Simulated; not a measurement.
# KNaSO₄: the ³⁹K central transition at 11.7 and 23.5 T

KNaSO₄ (space group P3̄m1, No. 164). The field gradients at the nuclei come from a PBEsol calculation by the program. ³⁹K has spin 3/2. Drawn is its central transition under fast spinning, to second order in the quadrupolar coupling, with 0.25 ppm of broadening; dotted lines mark the isotropic shift.

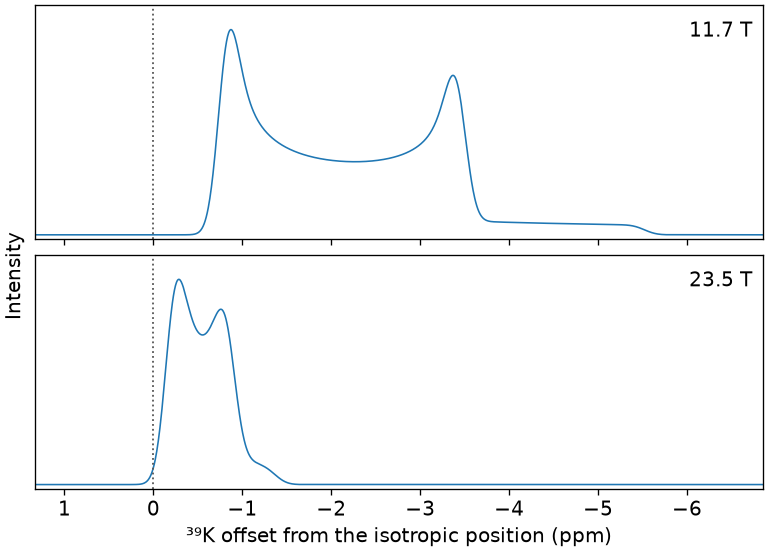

```
site               neighbours  atoms in the computed cell  C_Q (MHz)     η
   K  ten O at 2.54 to 3.07 Å                           2       0.22  0.00
```

One site gives one such line: its steps and horns come from crystallites in all orientations, not from several sites. The second-order effect pulls the line to the right of its isotropic position, the centre of gravity of K by 2.2 ppm at 11.7 T and by 0.5 ppm at 23.5 T. In ppm it falls with the square of the field, so the width shrinks by the same factor, 4.0. The run says nothing on whether this crystal structure is the stable one.

Cost of the run (SCF and fields at the nuclei, PBEsol, KNaSO4, 14 atoms, k-mesh 4×4×3, cutoff 420 eV): 1.9 s of wall time on 4 threads of Arm Neoverse V1, shared host.
